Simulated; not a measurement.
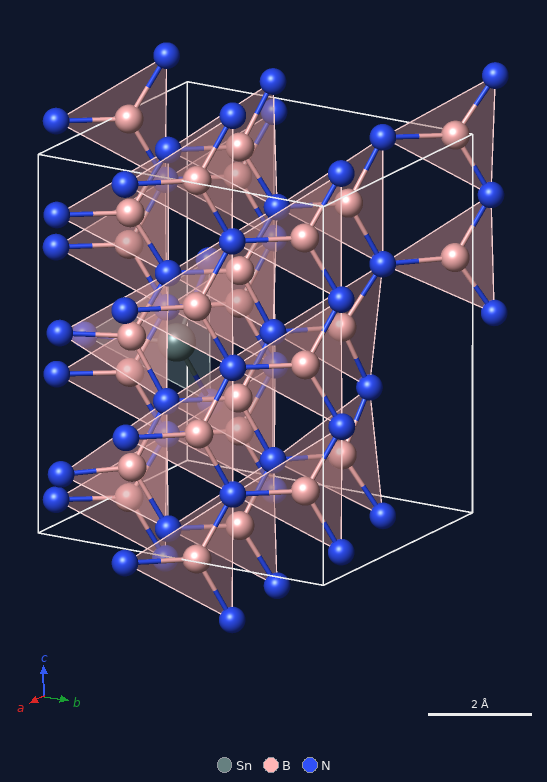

Figure 1. The structure as given in the input (polyhedral view of the cell of the calculation, seen slightly off an axis; polyhedra are completed across the faces of the cell).

Single-point calculation, with input and output: SnB$_{23}$N$_{24}$ (charge +1) (part 1 of 2)

The run: single-point calculation of SnB$_{23}$N$_{24}$ (defect cell, 48 atoms in the cell, total charge +1). Method and program: DFT PBE, scalar-relativistic, plane waves, PAW, spin-polarised.

The structure derives from a Materials Project entry.

## Input file
```yaml
crystal:
  lattice:
    - [-3.754752, 2.176231, 6.04508]
    - [3.754752, -2.176231, 6.04508]
    - [3.78399, 6.528693, 0.0]
  atoms:
    - { symbol: Sn, position: [0.1154682209, 1.0230472138, 0.336895871], spin: 0.2 }
    - { symbol: B, position: [0.4799283358, 1.0489756128, 0.3310975721] }
    - { symbol: B, position: [-0.0323956375, 0.5461581529, 0.3310316167] }
    - { symbol: B, position: [0.0142034896, 0.9460106369, 0.6693307464] }
    - { symbol: B, position: [0.2267689713, 0.30091699, 0.4997202094] }
    - { symbol: B, position: [0.5392478743, 0.4602686889, 0.3317353299] }
    - { symbol: B, position: [0.4685585025, 1.0401723391, 0.6657130321] }
    - { symbol: B, position: [0.770791243, 0.207104386, 0.5043814815] }
    - { symbol: B, position: [-0.0406498683, 0.5348299712, 0.6641072814] }
    - { symbol: B, position: [0.2775235274, 0.6870642014, 0.4999190287] }
    - { symbol: B, position: [0.0193601421, 0.9502215051, 0.9943206834] }
    - { symbol: B, position: [0.2157471507, 0.2893240895, 0.8310646149] }
    - { symbol: B, position: [0.5363492651, 0.4643108713, 0.6682859829] }
    - { symbol: B, position: [0.7125673488, 0.7865510083, 0.4978985699] }
    - { symbol: B, position: [0.467619078, 1.0396373085, 0.9967105122] }
    - { symbol: B, position: [0.778549565, 0.2063076668, 0.8317538485] }
    - { symbol: B, position: [-0.0400816092, 0.5355324962, 0.9978551044] }
    - { symbol: B, position: [0.2800253876, 0.7115523137, 0.8315121811] }
    - { symbol: B, position: [0.2266244265, 0.3011964858, 0.1622757636] }
    - { symbol: B, position: [0.536255806, 0.464486525, 0.9949723823] }
    - { symbol: B, position: [0.7067947717, 0.7810403746, 0.8310917743] }
    - { symbol: B, position: [0.7741065878, 0.2105038847, 0.1591877168] }
    - { symbol: B, position: [0.278758056, 0.6886951339, 0.163296304] }
    - { symbol: B, position: [0.7122078287, 0.786279349, 0.1641831987] }
    - { symbol: "N", position: [0.1331134872, 0.3735512574, -0.0023472205] }
    - { symbol: "N", position: [0.6962650908, 0.296889701, -0.0057360317] }
    - { symbol: "N", position: [0.1943407287, 0.7871593793, -0.000497232] }
    - { symbol: "N", position: [0.1409044446, 0.3810700507, 0.3310190894] }
    - { symbol: "N", position: [0.4565918789, 0.5391854471, 0.1628059391] }
    - { symbol: "N", position: [0.6258181971, 0.8666946994, -0.002382414] }
    - { symbol: "N", position: [0.7032665658, 0.293983935, 0.3318511006] }
    - { symbol: "N", position: [0.8769028005, 0.6179888682, 0.1639544797] }
    - { symbol: "N", position: [0.1896391184, 0.7376832474, 0.3313916727], spin: 0.2 }
    - { symbol: "N", position: [0.3953188028, 0.1338964111, 0.1632878663] }
    - { symbol: "N", position: [0.1324502648, 0.3725700213, 0.6642852522] }
    - { symbol: "N", position: [0.4558948532, 0.5385123763, 0.5005817269] }
    - { symbol: "N", position: [0.6312110585, 0.8719418152, 0.3309703864] }
    - { symbol: "N", position: [0.9270000161, 0.0417530754, 0.1465000947], spin: 0.2 }
    - { symbol: "N", position: [0.696422992, 0.2966894674, 0.6690730797] }
    - { symbol: "N", position: [0.8764260307, 0.617371343, 0.4980494846] }
    - { symbol: "N", position: [0.1917279367, 0.7850369669, 0.6636947815] }
    - { symbol: "N", position: [0.3978795338, 0.1354618528, 0.4993451221] }
    - { symbol: "N", position: [0.4509801862, 0.5503178295, 0.8315394288] }
    - { symbol: "N", position: [0.6253949046, 0.8661918382, 0.6646232874] }
    - { symbol: "N", position: [0.9169623964, 0.0323431777, 0.5164442018], spin: 0.2 }
    - { symbol: "N", position: [0.8733601879, 0.6137466921, 0.8310075424] }
    - { symbol: "N", position: [0.3810406158, 0.1216389073, 0.8311629689] }
    - { symbol: "N", position: [0.9362400002, 0.0314018969, 0.8318196777] }
magnetization:
  spin_polarized: true
total_charge: 1
basis:
  ecutwfc: 420
  fft_grid_basis: typed
kpoints:
  mp_grid: { grid: [2, 2, 2] }
hamiltonian:
  xc: pbe
  pseudopotentials: { kind: paw }
scf:
  occupations: { method: gaussian, width: 0.05 }
output:
  forces: true
  stress: false
  eigenvalues: true
  bader: true
  write_density: true
  volumetric_format: npy
  populations: true
```

Launch command:
```bash
dft run input.yaml --threads 4 --pin off --max-ram 10240MiB --backend cpu --events-out ev --progress --plain --runs-dir out
```

## What the program printed
```
Engine: dft, aarch64-unknown-linux-gnu
Pseudopotentials: kind: paw
Pseudopotential: Sn, paw, valence charge 14, recommended cutoff 420 eV (normal), Sn.paw
Pseudopotential: B, paw, valence charge 3, recommended cutoff 420 eV (normal), B.paw
Pseudopotential: N, paw, valence charge 5, recommended cutoff 420 eV (normal), N.paw
Functional definition: PBE
  parameter kappa = 0.804
  parameter beta = 0.06672455060314922
  exchange = pbe_x(kappa = kappa, mu = beta*pi^2/3)
  correlation = pbe_c(beta = beta)
Crystal: 48 atoms, lattice volume = 395.934 Å³
Basis set: ecut = 420 eV, 7771 PW (Γ), exchange–correlation on 100×100×108 points (8 copies of the dense FFT grid, shifted against one another)
Bands: 150, of which v1, the nominal top of the filled ones, is band 101 counted from 1 (100 counted from 0)
Symmetry: 1 space group operations
Space group: P1 (ITA 1), of the structure as read, at distance tolerance 7.3e-5 Å
Magnetic group: BNS 1.1 (UNI 1), of the structure as read, at distance tolerance 7.3e-5 Å
k-points: 8
Non-local potential: Sn, projectors of the file, l = 0: 2, l = 1: 2, l = 2: 2, l = 3: 2
Non-local potential: B, projectors of the file, l = 0: 2, l = 1: 2, l = 2: 1
Non-local potential: N, projectors of the file, l = 0: 2, l = 1: 2, l = 2: 1
PAW form: soft (Blöchl's): semilocal exchange-correlation on the pseudo side does not see the compensation charge
PAW one-centre angular grid: Sn, 590 points (default); XC on 64 Gauss nodes
PAW one-centre angular grid: B, 110 points (default); XC on 64 Gauss nodes
PAW one-centre angular grid: N, 110 points (default); XC on 64 Gauss nodes
Initial density: superposition of atomic densities (chi_scale 0.1, normalization cell, long waves kept (reshape's long-wave potential 0.25 eV rms))
Starting moments: Σ|m| = 0.8 μB on 4 of 48 sites
Initial wavefunctions: pseudopotential atomic-orbital guess
Functional: x = pbe(κ = 0.804, μ = 0.2195149727645171), c = pbe(β = 0.06672455060314922)
SCF iter   1: F=—  HF=-18917.078709 eV  |F-HF|=—  |Δ(HF+E_count)|=         —  Δρ=7.96e-2 (↑7.68e-2 ↓7.96e-2)  dr2=9.37e1  dr2_m=7.99e-2  M=0.000 μB ∫|m|=0.130 μB  β_m=0.30  ethr=3.10e-3  ⟨swp⟩=5.7  Hψ=10500  notcnv=0  defer=289
preconditioner: auto → Resta (q_TF=auto, 2.439 Å⁻¹)  ε∞=3.3  [insulator: Δε(μ)=1.911 eV  Ē_g=17.449 eV  σ=0.050 eV  W_gap=1.00  n_scr=94 (ndim 8)  ℏωp=26.5 eV  f_vac=0.000  D(μ)=0.00/eV (n_scr^D=0)  ε∞_Penn≈3.3]
spin=Collinear: Resta preconditioning applied to the charge; magnetization (m = ρ↑ − ρ↓) channel mixes plain (no charge-response kernel on spin).
SCF iter   2: F=—  HF=-18895.292298 eV  |F-HF|=—  |Δ(HF+E_count)|=    2.18e1  Δρ=4.59e-2 (↑4.42e-2 ↓4.59e-2)  dr2=3.03e1  dr2_m=4.08e-2  M=0.000 μB ∫|m|=0.106 μB  β_m=0.30  ethr=3.10e-3  ⟨swp⟩=3.0  Hψ=4454  notcnv=0  defer=694
SCF iter   3: F=—  HF=-18885.848851 eV  |F-HF|=—  |Δ(HF+E_count)|=    9.44e0  Δρ=2.09e-2 (↑2.09e-2 ↓2.08e-2)  dr2=4.66e0  dr2_m=2.15e-2  M=0.000 μB ∫|m|=0.087 μB  β_m=0.30  ethr=3.10e-3  ⟨swp⟩=3.2  Hψ=3505  notcnv=0  defer=694
SCF iter   4: F=—  HF=-18884.372110 eV  |F-HF|=—  |Δ(HF+E_count)|=    1.48e0  Δρ=3.83e-3 (↑3.76e-3 ↓3.83e-3)  dr2=1.49e-1  dr2_m=1.13e-2  M=0.000 μB ∫|m|=0.068 μB  β_m=0.30  ethr=2.31e-3  ⟨swp⟩=3.4  Hψ=4496  notcnv=0  defer=686
SCF iter   5: F=—  HF=-18884.388267 eV  |F-HF|=—  |Δ(HF+E_count)|=   1.62e-2  Δρ=2.97e-3 (↑2.97e-3 ↓2.77e-3)  dr2=6.40e-2  dr2_m=6.16e-3  M=0.000 μB ∫|m|=0.053 μB  β_m=0.30  ethr=7.36e-5  ⟨swp⟩=1.8  Hψ=1743  notcnv=0  defer=686
SCF iter   6: F=—  HF=-18884.422417 eV  |F-HF|=—  |Δ(HF+E_count)|=   3.41e-2  Δρ=1.41e-3 (↑1.41e-3 ↓1.25e-3)  dr2=8.89e-3  dr2_m=3.35e-3  M=0.000 μB ∫|m|=0.042 μB  β_m=0.30  ethr=3.17e-5  ⟨swp⟩=2.0  Hψ=3428  notcnv=0  defer=686
SCF iter   7: F=—  HF=-18884.430778 eV  |F-HF|=—  |Δ(HF+E_count)|=   8.36e-3  Δρ=8.75e-4 (↑6.85e-4 ↓8.75e-4)  dr2=9.87e-4  dr2_m=1.85e-3  M=0.000 μB ∫|m|=0.034 μB  β_m=0.30  ethr=4.40e-6  ⟨swp⟩=2.0  Hψ=2883  notcnv=0  defer=686
Mixer restart at iter 7: flushing history
spin-set hold released at iteration 7 (site moments contracting): the magnetisation degrees of freedom join the quasi-Newton model from the next iteration; the mixer history was flushed
SCF iter   8: F=—  HF=-18884.431410 eV  |F-HF|=—  |Δ(HF+E_count)|=   6.33e-4  Δρ=6.27e-4 (↑5.31e-4 ↓6.27e-4)  dr2=4.75e-4  dr2_m=1.04e-3  M=0.000 μB ∫|m|=0.027 μB  β_m=0.65  ethr=4.89e-7  ⟨swp⟩=2.0  Hψ=2561  notcnv=0  defer=686
SCF iter   9: F=—  HF=-18884.432513 eV  |F-HF|=—  |Δ(HF+E_count)|=   1.10e-3  Δρ=8.50e-5 (↑7.69e-5 ↓8.50e-5)  dr2=2.21e-5  dr2_m=1.92e-5  M=0.000 μB ∫|m|=0.007 μB  β_m=0.71  ethr=2.35e-7  ⟨swp⟩=2.0  Hψ=3330  notcnv=0  defer=686
SCF iter  10: F=—  HF=-18884.433193 eV  |F-HF|=—  |Δ(HF+E_count)|=   6.80e-4  Δρ=2.71e-5 (↑2.71e-5 ↓2.37e-5)  dr2=3.26e-6  dr2_m=1.64e-6  M=0.000 μB ∫|m|=0.003 μB  β_m=0.86  ethr=1.10e-8  ⟨swp⟩=2.0  Hψ=4008  notcnv=0  defer=686
SCF iter  11: F=—  HF=-18884.433199 eV  |F-HF|=—  |Δ(HF+E_count)|=   5.51e-6  Δρ=9.95e-6 (↑8.54e-6 ↓9.95e-6)  dr2=1.33e-6  dr2_m=3.70e-8  M=0.000 μB ∫|m|=0.001 μB  β_m=0.75  ethr=1.61e-9  ⟨swp⟩=2.1  Hψ=3291  notcnv=0  defer=686
SCF iter  12: F=—  HF=-18884.433198 eV  |F-HF|=—  |Δ(HF+E_count)|=   1.75e-7  Δρ=2.26e-6 (↑2.26e-6 ↓2.08e-6)  dr2=5.06e-8  dr2_m=6.62e-9  M=0.000 μB ∫|m|=0.000 μB  β_m=0.78  ethr=4.95e-11  ⟨swp⟩=14.9  Hψ=16963  notcnv=0
SCF iter  13: F=—  HF=-18884.433198 eV  |F-HF|=—  |Δ(HF+E_count)|=   9.91e-9  Δρ=1.02e-6 (↑1.02e-6 ↓1.02e-6)  dr2=1.17e-8  dr2_m=1.11e-9  M=0.000 μB ∫|m|=0.000 μB  β_m=0.74  ethr=2.50e-11  ⟨swp⟩=3.2  Hψ=5599  notcnv=0
SCF iter  14: F=—  HF=-18884.433198 eV  |F-HF|=—  |Δ(HF+E_count)|=  2.40e-10  Δρ=2.96e-7 (↑2.96e-7 ↓2.88e-7)  dr2=5.50e-10  dr2_m=2.07e-10  M=0.000 μB ∫|m|=0.000 μB  β_m=0.81  ethr=5.78e-12  ⟨swp⟩=3.0  Hψ=4852  notcnv=0
SCF iter  15: F=-18884.433198 eV  HF=-18884.433198 eV  |F-HF|=4.37e-11  |Δ(HF+E_count)|=  5.24e-10  Δρ=1.14e-7 (↑9.17e-8 ↓1.14e-7)  dr2=1.22e-10  dr2_m=1.36e-11  M=0.000 μB ∫|m|=0.000 μB  ethr=1.00e-12  ⟨swp⟩=2.0  Hψ=4080  notcnv=0
SCF 1 converged in 15 iterations: F = -18884.433198 eV  dr2 = 1.22e-10
  greatest PAW one-centre occupation: 0.993 electrons in one spin orbital (limit 2), on the Sn atom at site 0 (counted from 0), in its partial waves of l = 2
```

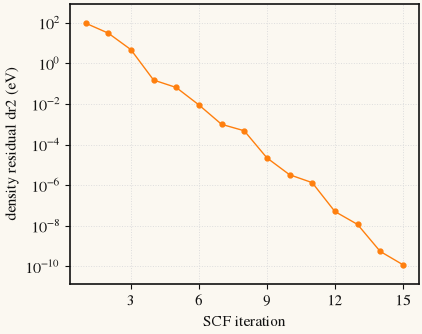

Figure 2. Convergence of the self-consistent field: density residual dr2 against the SCF iteration. The residual falls at every step.

```
WARN: the starting moments were not kept: the SCF closed with an absolute magnetisation of 9.6e-6 μB, where they sum to 0.8 μB in size (4 sites). That is at most 0.1 of that sum. Measured as dr2_m measures the in/out step, that magnetisation stands 3.3e-12 eV from none, at or under the dr2_threshold of 1.0e-7 eV: it is no larger than a step whose dr2_m would equal this threshold. The system may hold no moment; this SCF shows only that its start led to no more than that. To try another start: raise the starting moments (crystal.atoms[].spin, magnetization.per_species, magnetization.initial_magnetization, or on a non-collinear deck that types none of these the spinor_matrix: blocks that start its atoms; where the total moment is fixed, keep their sum and leave initial_magnetization as it is; typed ones take the place of any that the run laid by itself, positive ones on a crystal's lanthanoids without a Hubbard term where scf.initial_density.shell_occupations: [] is typed) or, if the notice of its spin-set hold's release reads "site moments contracting" or "site moments show no strong build", lengthen the hold (scf.mixing.spin_hold: { on: { confirm: 4 } }). Each may lead to a state that holds a moment. A second SCF, from the converged charge density, with the starting moments and any scf.initial_density.shell_occupations laid on it anew, would have followed, and was not run: the deck does not ask for one (magnetization.retry_lost_moments is false, the default). To let it run, set magnetization.retry_lost_moments: true and run the deck again, where that key's refused combinations let it; where memory then withholds it, that run's warning says so.
SCF converged after 15 iterations
Magnetization: 0.0000 μB (101.0000 up, 101.0000 down)
Absolute magnetization: 0.0000 μB (∫|ρ↑−ρ↓|, with the PAW one-centre terms)
Spin contamination: 0.0000 ħ² per cell (⟨S²⟩ above its minimum at these occupations)
Per-site moments (μB) at R_I (Å): [(1.7764989078948656e-8, 0.8173037369811944), (4.11056860034704e-8, 0.5912433646302222), (-1.656778507159993e-8, 0.597719247314617), (-4.484556067656251e-8, 0.578976387039543), (3.292095868034769e-8, 0.5948709069715499), (-1.0043447473715459e-7, 0.5913299956748423), (2.2422855353625772e-8, 0.5937727561264068), (-4.8038885774826456e-8, 0.5801496599808748), (-6.534593504126075e-9, 0.5957534014508415), (-6.753168507812669e-8, 0.587619970381255), (-3.35524864874394e-8, 0.5768556195463469), (9.224542078439828e-9, 0.5961218950958923), (-7.294979094233925e-8, 0.5869404810630432), (-7.939114093079164e-9, 0.5963466660476482), (1.7311120233481125e-8, 0.5939492000240968), (-8.498203651062268e-8, 0.593363198059686), (-5.614129137357687e-9, 0.5958723374708732), (-1.0222539259950889e-7, 0.5951726474424505), (2.284571597418656e-8, 0.5945856795287614), (-7.263056578528482e-8, 0.5867834240831041), (-3.091220349837847e-11, 0.5976709657061543), (-3.325567749317186e-8, 0.5785070916716811), (-7.257834222341206e-8, 0.5872953915026677), (-4.8148941024917465e-9, 0.5961720110153086), (-2.0561571182778687e-8, 0.5945856795287614), (2.042267890646503e-7, 0.5867834240831041), (3.522589932497626e-7, 0.5978610021577206), (2.0680365471097297e-8, 0.6033086044146503), (2.51625057151151e-7, 0.5902470187881735), (-1.7808599086209976e-8, 0.5939492000240968), (3.4772512781587824e-7, 0.5913299956748423), (4.09223080913667e-8, 0.5958723374708732), (-3.1873533318660743e-9, 0.5872953915026677), (-4.722835740121725e-8, 0.6006312902102338), (-2.8738902722016465e-8, 0.5948709069715499), (2.495329116599754e-7, 0.5899599213017342), (-2.3917653264388065e-8, 0.5912433646302222), (-4.0404839459777695e-7, 0.5768556195463469), (2.1481620936534392e-7, 0.5869404810630432), (5.144713449856951e-8, 0.5957534014508415), (3.3473000823694864e-7, 0.5984269964291132), (-1.1175786748754148e-7, 0.6001836812294161), (1.8071289331897203e-7, 0.5935959967879232), (-1.3900545740887722e-8, 0.5937727561264068), (-2.586394376947297e-7, 0.578976387039543), (1.529578144913852e-8, 0.5976353818612651), (-5.5511634927613756e-8, 0.5961218950958923), (2.581693525715046e-7, 0.584533279607564)]
Free energy (F): -18884.433198 eV
Harris-Foulkes:  -18884.433198 eV  (|F-HF|=4.37e-11)
Internal energy: -18884.433198 eV  (E = F + TS)
E sigma→0 (E₀):  -18884.433198 eV
Fermi energy:    7.183807 eV
--- Per-component energies (eV) ---
  E_band       = -258.677447
  E_kinetic    = 4540.689009
  E_local      = -8026.738942  (includes V_loc(G=0)·N_el)
  E_nonlocal   = 1346.845620
  E_hartree    = 2794.362706
  E_xc         = -2558.864378
  E_vxc        = -2798.950186  (∫ρ·V_xc dr)
  E_paw        = -9026.533636  (= ΣΔE_a)
  E_vpaw       = -909.250597  (= ΣTr[D̂ρ^β])
  E_aug_tail   = 0.002391  (compensation charges beyond the density's cutoff)
  E_ewald      = -7954.195969
  E_smearing   = -0.000000  (= −TS)
  E_closure    = 0.000000  (closes the sum)
  E_deformation_potential = 15.647915  (in the stress; not in F)
  Σ components = -18884.433198   (vs F -18884.433198, Δ=0.00e0)
```

Cost: a run of the calculation behind this (48 atoms in its input) took 4.6 min on 4 threads of Arm Neoverse N1, with a peak memory of 1.9 GiB. The host was shared, and the program was a development build.
